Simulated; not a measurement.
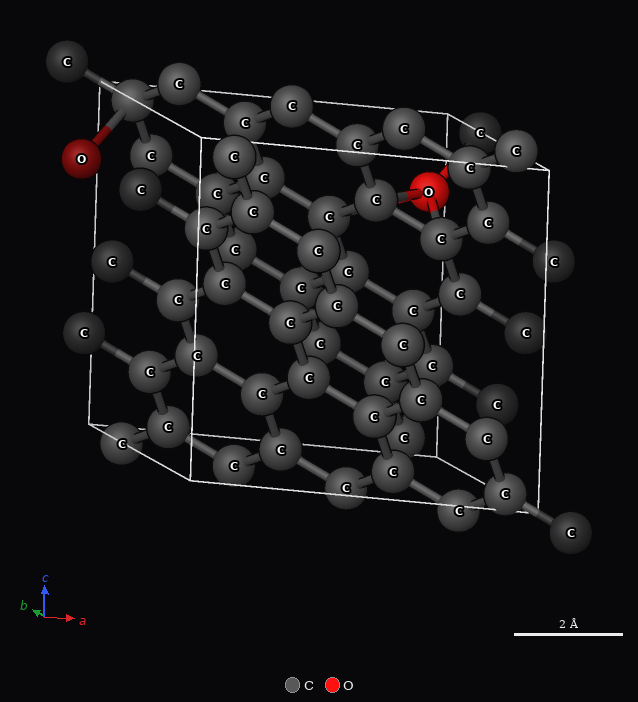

The input geometry (ball-and-stick view of the cell of the calculation, seen slightly off an axis; neighbours outside the cell are drawn fainter). An atom can appear more than once, as a periodic image.

**Run report: C32O, geometry relaxation (part 1 of 4)**

- system: C32O (defect cell, 33 atoms in the cell)
- method: DFT PBE+D3(BJ), scalar-relativistic, plane waves, PAW, no spin polarisation

The structure derives from a Materials Project entry. It belongs to a series of runs on one base structure; here: O interstitial, charge +0, atoms relaxed.

**What the program printed**
```
Engine: dft, x86_64-unknown-linux-gnu
Pseudopotentials: kind: paw
Pseudopotential: C, paw, valence charge 4, recommended cutoff 420 eV (normal), C.paw
Pseudopotential: O, paw, valence charge 6, recommended cutoff 420 eV (normal), O.paw
Functional definition: PBE
  parameter kappa = 0.804
  parameter beta = 0.06672455060314922
  exchange = pbe_x(kappa = kappa, mu = beta*pi^2/3)
  correlation = pbe_c(beta = beta)
Crystal: 33 atoms, lattice volume = 284.053 Å³
Basis set: ecut = 420 eV, 5517 PW (Γ), exchange–correlation on 90×90×90 points (8 copies of the dense FFT grid, shifted against one another)
Bands: 100, of which v1, the nominal top of the filled ones, is band 67 counted from 1 (66 counted from 0)
Symmetry: 1 space group operations
Space group: P1 (ITA 1), of the structure as read, at distance tolerance 6.6e-5 Å
k-points: 4 of 8 (time reversal used)
Non-local potential: C, projectors of the file, l = 0: 2, l = 1: 2, l = 2: 1
Non-local potential: O, projectors of the file, l = 0: 2, l = 1: 2, l = 2: 1
PAW form: soft (Blöchl's): semilocal exchange-correlation on the pseudo side does not see the compensation charge
PAW one-centre angular grid: C, 110 points (default); XC on 64 Gauss nodes
PAW one-centre angular grid: O, 110 points (default); XC on 64 Gauss nodes
Initial density: superposition of atomic densities (neutral atoms: chi_scale 0, normalization atom), corrected by the library's trained network
Initial wavefunctions: pseudopotential atomic-orbital guess
Functional: x = pbe(κ = 0.804, μ = 0.2195149727645171), c = pbe(β = 0.06672455060314922)
SCF iter   1: F=—  HF=-8594.776483 eV  |F-HF|=—  |Δ(HF+E_count)|=         —  Δρ=1.15e-2  dr2=4.93e-1  ethr=1.77e-3  ⟨swp⟩=6.2  Hψ=1776  notcnv=0  defer=82
preconditioner: auto → Resta (q_TF=auto, 2.407 Å⁻¹)  ε∞=3.7  [insulator: Δε(μ)=0.393 eV  Ē_g=15.555 eV  σ=0.020 eV  W_gap=1.00  n_scr=74 (ndim 8)  ℏωp=25.5 eV  f_vac=0.004  D(μ)=0.00/eV (n_scr^D=0)  ε∞_Penn≈3.7]
SCF iter   2: F=—  HF=-8594.726793 eV  |F-HF|=—  |Δ(HF+E_count)|=   4.97e-2  Δρ=5.47e-3  dr2=1.28e-1  ethr=3.68e-4  ⟨swp⟩=2.0  Hψ=482  notcnv=0  defer=99
SCF iter   3: F=—  HF=-8594.708534 eV  |F-HF|=—  |Δ(HF+E_count)|=   1.83e-2  Δρ=6.25e-4  dr2=1.48e-3  ethr=9.54e-5  ⟨swp⟩=2.0  Hψ=358  notcnv=0  defer=104
SCF iter   4: F=—  HF=-8594.708198 eV  |F-HF|=—  |Δ(HF+E_count)|=   3.36e-4  Δρ=1.53e-4  dr2=4.79e-5  ethr=1.11e-6  ⟨swp⟩=2.0  Hψ=534  notcnv=0  defer=105
iter 5 did not close the SCF: its close was put off for the readings that it lacked (scf_convergence_deferred on its scf_iter line)
SCF iter   5: F=-8594.708222 eV  HF=-8594.708220 eV  |F-HF|=2.87e-6  |Δ(HF+E_count)|=   2.18e-5  Δρ=3.81e-5  dr2=4.01e-6  ethr=3.57e-8  ⟨swp⟩=2.0  Hψ=592  notcnv=0  defer=105
SCF iter   6: F=-8594.708223 eV  HF=-8594.708223 eV  |F-HF|=2.55e-7  |Δ(HF+E_count)|=   3.53e-6  Δρ=9.84e-6  dr2=3.30e-7  ethr=2.99e-9  ⟨swp⟩=25.5  Hψ=4271  notcnv=0
SCF 1 converged in 6 iterations: F = -8594.708223 eV  dr2 = 3.30e-7
  greatest PAW one-centre occupation: 0.902 electrons in one spin orbital (limit 2), on the O atom at site 32 (counted from 0), in its partial waves of l = 0
relax step   1: F+E_penalty+E_count = -8594.70822329 eV  Δ(F+E_penalty+E_count) = +0.000e0 eV  max|allowed force component| = 5.332e0 eV/Å  Δτ_max = 0.0000 Å  (6 SCF iters, dr2 threshold 1.00e-5 eV, accepted)
Initial density: handed on by an earlier stage of this run
Initial wavefunctions: those handed on with the density
iter 1 solved again at ethr=1.20e-3 eV; its pass at ethr=3.10e-3 eV (dr2=1.60e0 eV) is discarded
SCF iter   1: F=—  HF=-8596.475713 eV  |F-HF|=—  |Δ(HF+E_count)|=         —  Δρ=3.26e-2  dr2=1.63e0  ethr=1.20e-3  ⟨swp⟩=1.5  Hψ=1478  notcnv=0  defer=91
preconditioner: auto → Resta (q_TF=auto, 2.407 Å⁻¹)  ε∞=3.7  [insulator: Δε(μ)=0.436 eV  Ē_g=15.398 eV  σ=0.020 eV  W_gap=1.00  n_scr=74 (ndim 8)  ℏωp=25.5 eV  f_vac=0.018  D(μ)=0.00/eV (n_scr^D=0)  ε∞_Penn≈3.7]
SCF iter   2: F=—  HF=-8596.060627 eV  |F-HF|=—  |Δ(HF+E_count)|=   4.15e-1  Δρ=1.53e-2  dr2=2.85e-1  ethr=1.20e-3  ⟨swp⟩=2.5  Hψ=481  notcnv=0  defer=91
SCF iter   3: F=—  HF=-8595.995095 eV  |F-HF|=—  |Δ(HF+E_count)|=   6.55e-2  Δρ=2.92e-3  dr2=3.17e-2  ethr=2.13e-4  ⟨swp⟩=2.0  Hψ=538  notcnv=0  defer=99
SCF iter   4: F=—  HF=-8595.993458 eV  |F-HF|=—  |Δ(HF+E_count)|=   1.64e-3  Δρ=2.53e-3  dr2=1.71e-2  ethr=2.37e-5  ⟨swp⟩=2.2  Hψ=630  notcnv=0  defer=99
SCF iter   5: F=—  HF=-8595.991679 eV  |F-HF|=—  |Δ(HF+E_count)|=   1.78e-3  Δρ=6.66e-4  dr2=2.02e-3  ethr=1.27e-5  ⟨swp⟩=2.0  Hψ=494  notcnv=0  defer=99
SCF iter   6: F=—  HF=-8595.991734 eV  |F-HF|=—  |Δ(HF+E_count)|=   5.49e-5  Δρ=2.41e-4  dr2=3.03e-4  ethr=1.51e-6  ⟨swp⟩=1.5  Hψ=396  notcnv=0  defer=99
SCF iter   7: F=-8595.991795 eV  HF=-8595.991790 eV  |F-HF|=4.54e-6  |Δ(HF+E_count)|=   5.66e-5  Δρ=7.88e-5  dr2=2.15e-5  ethr=7.46e-8  ⟨swp⟩=21.0  Hψ=4144  notcnv=0
SCF 2 converged in 7 iterations: F = -8595.991795 eV  dr2 = 2.15e-5
[... from here on the iterations of each SCF are left out, up to the last one ...]
relax step   2: F+E_penalty+E_count = -8595.99179477 eV  Δ(F+E_penalty+E_count) = -1.284e0 eV  max|allowed force component| = 2.158e0 eV/Å  Δτ_max = 0.1841 Å  (7 SCF iters, dr2 threshold 1.00e-4 eV, accepted)
preconditioner: auto → Resta (q_TF=auto, 2.407 Å⁻¹)  ε∞=3.7  [insulator: Δε(μ)=0.470 eV  Ē_g=15.385 eV  σ=0.020 eV  W_gap=1.00  n_scr=74 (ndim 8)  ℏωp=25.5 eV  f_vac=0.015  D(μ)=0.00/eV (n_scr^D=0)  ε∞_Penn≈3.7]
SCF 3 converged in 6 iterations: F = -8596.274182 eV  dr2 = 2.30e-5
relax step   3: F+E_penalty+E_count = -8596.27418183 eV  Δ(F+E_penalty+E_count) = -2.824e-1 eV  max|allowed force component| = 6.810e-1 eV/Å  Δτ_max = 0.1977 Å  (6 SCF iters, dr2 threshold 1.00e-4 eV, accepted)
preconditioner: auto → Resta (q_TF=auto, 2.407 Å⁻¹)  ε∞=3.7  [insulator: Δε(μ)=0.432 eV  Ē_g=15.409 eV  σ=0.020 eV  W_gap=1.00  n_scr=74 (ndim 8)  ℏωp=25.5 eV  f_vac=0.012  D(μ)=0.00/eV (n_scr^D=0)  ε∞_Penn≈3.7]
SCF 4 converged in 6 iterations: F = -8596.387704 eV  dr2 = 1.04e-5
relax step   4: F+E_penalty+E_count = -8596.38770385 eV  Δ(F+E_penalty+E_count) = -1.135e-1 eV  max|allowed force component| = 1.204e0 eV/Å  Δτ_max = 0.0736 Å  (6 SCF iters, dr2 threshold 4.62e-5 eV, accepted)
preconditioner: auto → Resta (q_TF=auto, 2.407 Å⁻¹)  ε∞=3.7  [insulator: Δε(μ)=0.439 eV  Ē_g=15.416 eV  σ=0.020 eV  W_gap=1.00  n_scr=74 (ndim 8)  ℏωp=25.5 eV  f_vac=0.012  D(μ)=0.00/eV (n_scr^D=0)  ε∞_Penn≈3.7]
SCF 5 converged in 6 iterations: F = -8596.505480 eV  dr2 = 1.81e-6
relax step   5: F+E_penalty+E_count = -8596.50548010 eV  Δ(F+E_penalty+E_count) = -1.178e-1 eV  max|allowed force component| = 1.693e0 eV/Å  Δτ_max = 0.0529 Å  (6 SCF iters, dr2 threshold 1.00e-4 eV, accepted)
preconditioner: auto → Resta (q_TF=auto, 2.407 Å⁻¹)  ε∞=3.7  [insulator: Δε(μ)=0.635 eV  Ē_g=15.525 eV  σ=0.020 eV  W_gap=1.00  n_scr=74 (ndim 8)  ℏωp=25.5 eV  f_vac=0.013  D(μ)=0.00/eV (n_scr^D=0)  ε∞_Penn≈3.7]
SCF 6 converged in 7 iterations: F = -8597.112510 eV  dr2 = 1.83e-6
relax step   6: F+E_penalty+E_count = -8597.11251047 eV  Δ(F+E_penalty+E_count) = -6.070e-1 eV  max|allowed force component| = 1.100e0 eV/Å  Δτ_max = 0.1995 Å  (7 SCF iters, dr2 threshold 1.00e-4 eV, accepted)
preconditioner: auto → Resta (q_TF=auto, 2.407 Å⁻¹)  ε∞=3.7  [insulator: Δε(μ)=0.713 eV  Ē_g=15.582 eV  σ=0.020 eV  W_gap=1.00  n_scr=74 (ndim 8)  ℏωp=25.5 eV  f_vac=0.014  D(μ)=0.00/eV (n_scr^D=0)  ε∞_Penn≈3.7]
SCF 7 converged in 6 iterations: F = -8597.264062 eV  dr2 = 2.84e-5
relax step   7: F+E_penalty+E_count = -8597.26406156 eV  Δ(F+E_penalty+E_count) = -1.516e-1 eV  max|allowed force component| = 2.880e0 eV/Å  Δτ_max = 0.1977 Å  (6 SCF iters, dr2 threshold 1.00e-4 eV, accepted)
preconditioner: auto → Resta (q_TF=auto, 2.407 Å⁻¹)  ε∞=3.7  [insulator: Δε(μ)=0.638 eV  Ē_g=15.600 eV  σ=0.020 eV  W_gap=1.00  n_scr=74 (ndim 8)  ℏωp=25.5 eV  f_vac=0.013  D(μ)=0.00/eV (n_scr^D=0)  ε∞_Penn≈3.7]
SCF 8 converged in 6 iterations: F = -8597.692084 eV  dr2 = 1.89e-5
relax step   8: F+E_penalty+E_count = -8597.69208425 eV  Δ(F+E_penalty+E_count) = -4.280e-1 eV  max|allowed force component| = 1.470e0 eV/Å  Δτ_max = 0.2000 Å  (6 SCF iters, dr2 threshold 1.00e-4 eV, accepted)
preconditioner: auto → Resta (q_TF=auto, 2.407 Å⁻¹)  ε∞=3.6  [insulator: Δε(μ)=0.982 eV  Ē_g=15.764 eV  σ=0.020 eV  W_gap=1.00  n_scr=74 (ndim 8)  ℏωp=25.5 eV  f_vac=0.015  D(μ)=0.00/eV (n_scr^D=0)  ε∞_Penn≈3.6]
SCF 9 converged in 6 iterations: F = -8597.549412 eV  dr2 = 1.92e-5
relax step   9: F+E_penalty+E_count = -8597.54941236 eV  Δ(F+E_penalty+E_count) = +1.427e-1 eV  max|allowed force component| = 2.619e0 eV/Å  Δτ_max = 0.2000 Å  (6 SCF iters, dr2 threshold 1.00e-4 eV, rejected (line search))
preconditioner: auto → Resta (q_TF=auto, 2.407 Å⁻¹)  ε∞=3.6  [insulator: Δε(μ)=0.670 eV  Ē_g=15.673 eV  σ=0.020 eV  W_gap=1.00  n_scr=74 (ndim 8)  ℏωp=25.5 eV  f_vac=0.012  D(μ)=0.00/eV (n_scr^D=0)  ε∞_Penn≈3.6]
SCF 10 converged in 9 iterations: F = -8597.949018 eV  dr2 = 1.33e-8
relax step  10: F+E_penalty+E_count = -8597.94901828 eV  Δ(F+E_penalty+E_count) = -2.569e-1 eV  max|allowed force component| = 8.424e-1 eV/Å  Δτ_max = 0.0973 Å  (9 SCF iters, accepted)
preconditioner: auto → Resta (q_TF=auto, 2.407 Å⁻¹)  ε∞=3.6  [insulator: Δε(μ)=0.729 eV  Ē_g=15.738 eV  σ=0.020 eV  W_gap=1.00  n_scr=74 (ndim 8)  ℏωp=25.5 eV  f_vac=0.011  D(μ)=0.00/eV (n_scr^D=0)  ε∞_Penn≈3.6]
SCF 11 converged in 5 iterations: F = -8597.900536 eV  dr2 = 3.37e-5
relax step  11: F+E_penalty+E_count = -8597.90053643 eV  Δ(F+E_penalty+E_count) = +4.848e-2 eV  max|allowed force component| = 1.514e0 eV/Å  Δτ_max = 0.0998 Å  (5 SCF iters, dr2 threshold 1.00e-4 eV, rejected (line search))
preconditioner: auto → Resta (q_TF=auto, 2.407 Å⁻¹)  ε∞=3.6  [insulator: Δε(μ)=0.694 eV  Ē_g=15.701 eV  σ=0.020 eV  W_gap=1.00  n_scr=74 (ndim 8)  ℏωp=25.5 eV  f_vac=0.011  D(μ)=0.00/eV (n_scr^D=0)  ε∞_Penn≈3.6]
SCF 12 converged in 8 iterations: F = -8597.992615 eV  dr2 = 3.44e-8
relax step  12: F+E_penalty+E_count = -8597.99261539 eV  Δ(F+E_penalty+E_count) = -4.360e-2 eV  max|allowed force component| = 2.738e-1 eV/Å  Δτ_max = 0.0499 Å  (8 SCF iters, accepted)
preconditioner: auto → Resta (q_TF=auto, 2.407 Å⁻¹)  ε∞=3.6  [insulator: Δε(μ)=0.712 eV  Ē_g=15.703 eV  σ=0.020 eV  W_gap=1.00  n_scr=74 (ndim 8)  ℏωp=25.5 eV  f_vac=0.010  D(μ)=0.00/eV (n_scr^D=0)  ε∞_Penn≈3.6]
SCF 13 converged in 5 iterations: F = -8597.996433 eV  dr2 = 1.38e-6
relax step  13: F+E_penalty+E_count = -8597.99643332 eV  Δ(F+E_penalty+E_count) = -3.818e-3 eV  max|allowed force component| = 6.934e-2 eV/Å  Δτ_max = 0.0121 Å  (5 SCF iters, dr2 threshold 7.92e-6 eV, accepted)
SCF iter   1: F=—  HF=-8597.996982 eV  |F-HF|=—  |Δ(HF+E_count)|=         —  Δρ=4.29e-4  dr2=3.46e-4  ethr=1.85e-6  ⟨swp⟩=2.0  Hψ=788  notcnv=0  defer=104
preconditioner: auto → Resta (q_TF=auto, 2.407 Å⁻¹)  ε∞=3.6  [insulator: Δε(μ)=0.709 eV  Ē_g=15.702 eV  σ=0.020 eV  W_gap=1.00  n_scr=74 (ndim 8)  ℏωp=25.5 eV  f_vac=0.010  D(μ)=0.00/eV (n_scr^D=0)  ε∞_Penn≈3.6]
SCF iter   2: F=—  HF=-8597.996896 eV  |F-HF|=—  |Δ(HF+E_count)|=   8.57e-5  Δρ=1.97e-4  dr2=5.77e-5  ethr=2.58e-7  ⟨swp⟩=3.0  Hψ=660  notcnv=0  defer=104
SCF iter   3: F=—  HF=-8597.996664 eV  |F-HF|=—  |Δ(HF+E_count)|=   2.32e-4  Δρ=3.49e-5  dr2=2.71e-6  ethr=4.30e-8  ⟨swp⟩=2.0  Hψ=511  notcnv=0  defer=104
SCF iter   4: F=—  HF=-8597.996664 eV  |F-HF|=—  |Δ(HF+E_count)|=   2.55e-7  Δρ=1.42e-5  dr2=4.18e-7  ethr=2.02e-9  ⟨swp⟩=2.0  Hψ=564  notcnv=0  defer=104
SCF iter   5: F=—  HF=-8597.996664 eV  |F-HF|=—  |Δ(HF+E_count)|=   2.43e-8  Δρ=5.16e-6  dr2=1.04e-7  ethr=7.46e-11  ⟨swp⟩=14.8  Hψ=2991  notcnv=0
SCF iter   6: F=-8597.996664 eV  HF=-8597.996664 eV  |F-HF|=4.14e-9  |Δ(HF+E_count)|=   5.51e-9  Δρ=1.38e-6  dr2=6.44e-9  ethr=7.46e-11  ⟨swp⟩=8.2  Hψ=2159  notcnv=0
SCF 14 converged in 6 iterations: F = -8597.996664 eV  dr2 = 6.44e-9
relax step  14: F+E_penalty+E_count = -8597.99666408 eV  Δ(F+E_penalty+E_count) = -2.308e-4 eV  max|allowed force component| = 8.508e-3 eV/Å  Δτ_max = 0.0025 Å  (6 SCF iters, accepted)
```

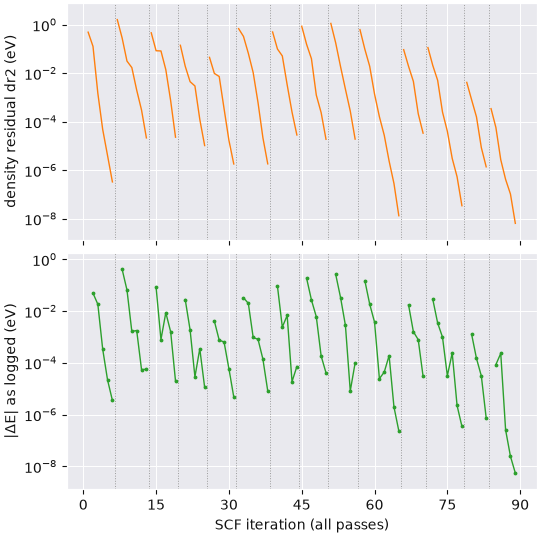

Convergence of the self-consistent field: density residual dr2 and size of the energy change against the SCF iteration. The dotted lines part the SCF passes of the relaxation: geometry steps, rejected trials and re-solves on a re-selected basis. The 14 passes take 5 to 9 iterations each, 89 in all.

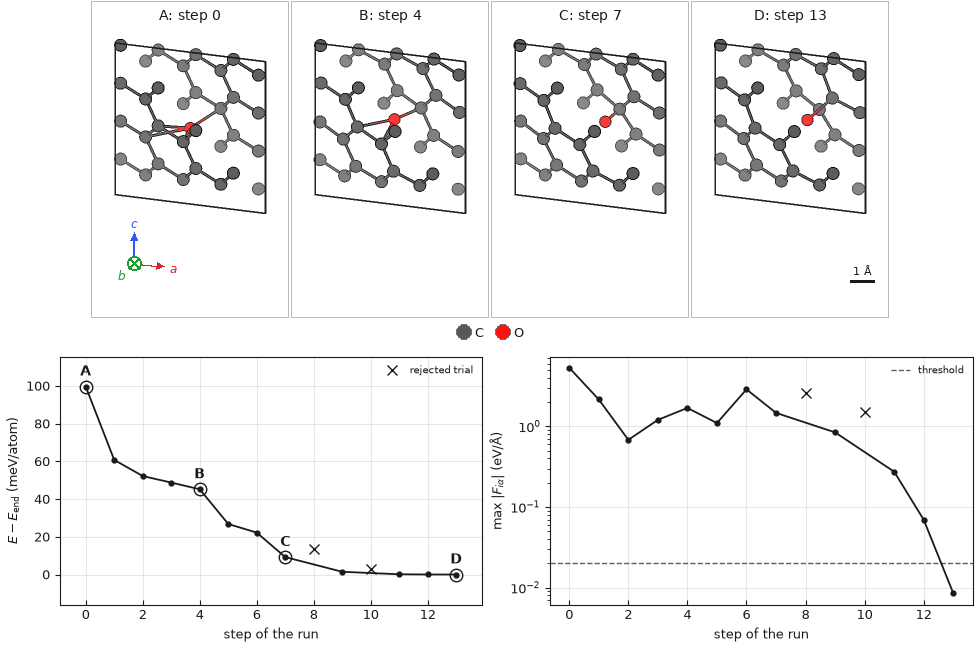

Frames of the relaxation (ball-and-stick view of the cell of the calculation (origin shifted), along the b axis) above the curves, on which the letters mark them (the first geometry is step 0 here and step 1 in the log).

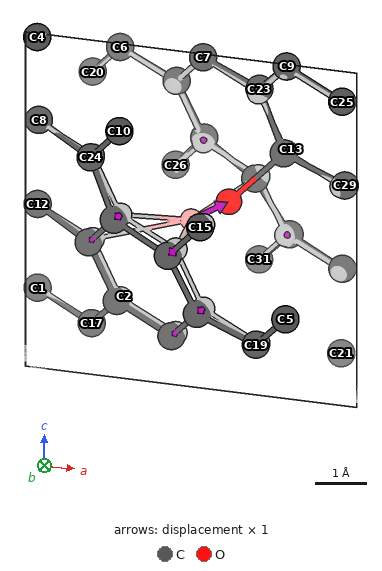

Start (faint) and end (solid) with the displacements as pink arrows, at true length (ball-and-stick view of the cell of the calculation (origin shifted), along the b axis). The atom that moves furthest is O33 (0.83 Å). Largest moves by element: O 0.83 Å, C 0.23 Å. The cell stays as it was. Among the contacts that change: C28–O33 1.971 → 2.875 Å, C13–O33 2.301 → 1.439 Å, C14–O33 1.844 → 2.583 Å, C27–O33 1.941 → 1.433 Å. New bonds form: C13–O33 (2.30 → 1.44 Å), C27–O33 (1.94 → 1.43 Å). Among the angles that change: C13–C27–O33 84.8° → 58.6°, C11–C27–O33 86.6° → 109.7°, C16–C27–O33 98.6° → 109.7°. The energy falls by 99.6 meV per atom in 13 geometry steps. The largest force component goes from 5.3 to 0.0085 eV/Å. The line search rejected the trial steps at points 8, 10 (counted from 0) and went back. (Atoms are counted from 1 in the order of the input.)

```
SCF converged after 6 iterations
Free energy (F): -8597.996664 eV
Harris-Foulkes:  -8597.996664 eV  (|F-HF|=4.14e-9)
Internal energy: -8597.996664 eV  (E = F + TS)
E sigma→0 (E₀):  -8597.996664 eV
Fermi energy:    7.140185 eV
--- Per-component energies (eV) ---
  E_band       = -269.638628
  E_kinetic    = 3093.477949
  E_local      = -5276.241241  (includes V_loc(G=0)·N_el)
  E_nonlocal   = 922.494445
  E_hartree    = 1621.658724
  E_xc         = -1612.055606
  E_vxc        = -1999.167444  (∫ρ·V_xc dr)
  E_paw        = -3337.118106  (= ΣΔE_a)
  E_vpaw       = -253.522360  (= ΣTr[D̂ρ^β])
  E_aug_tail   = 0.002629  (compensation charges beyond the density's cutoff)
  E_ewald      = -4005.113882
  E_disp       = -5.101577  (pairwise vdW)
  E_smearing   = -0.000000  (= −TS)
  E_closure    = 0.000000  (closes the sum)
  Σ components = -8597.996664   (vs F -8597.996664, Δ=0.00e0)
```

Timing: a run of the PBE+D3(BJ) relaxation behind this (33 atoms in its input) took 2.2 min (wall time) on 4 threads of AMD EPYC (Zen 3), with a peak memory of 0.83 GiB. The command was `dft run input.yaml --threads 4 --pin off --max-ram 8192MiB --backend cpu --events-out ev --progress --plain --runs-dir out`. The host was shared with other jobs. The program was a development build.
